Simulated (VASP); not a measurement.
# How the atoms sit in CuRhO₂

CuRhO₂ in the trigonal space group R3̄m, with a = 3.089 Å and c = 17.068 Å. Cell and atoms were relaxed with r²SCAN in VASP.

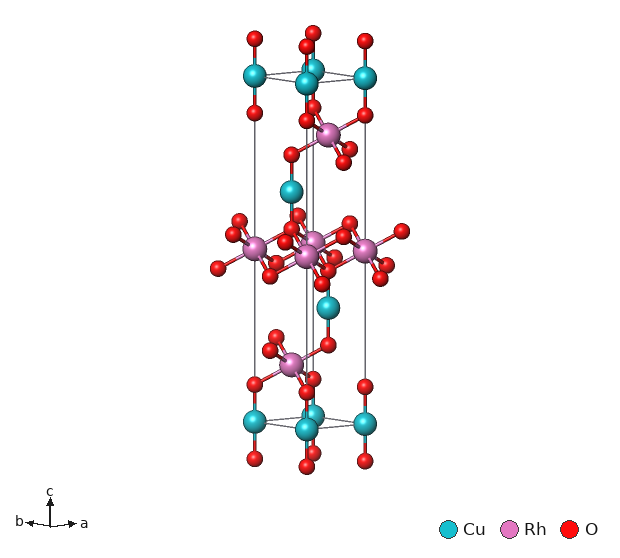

Thin lines mark the conventional cell. Atoms beyond the cell are drawn where they complete the neighbours of those inside.

## Questions

1. By how many O atoms is Cu surrounded, and in which shape?
2. By how many O atoms is Rh surrounded, and in which shape?
3. And seen from O: to which atoms is it bound?

## Answers

1. Two O, in a straight line, 1.83 Å away.
2. Six O, at the corners of a distorted octahedron, 2.05 Å away.
3. To one Cu and three Rh.

Measured cost: 2.3 min on 8 MPI ranks of Intel Xeon 6975P-C (Granite Rapids), shared host (VASP, cell relaxation, r2SCAN, CuRhO2, 4 atoms, k-mesh 8×8×8, cutoff 520 eV).
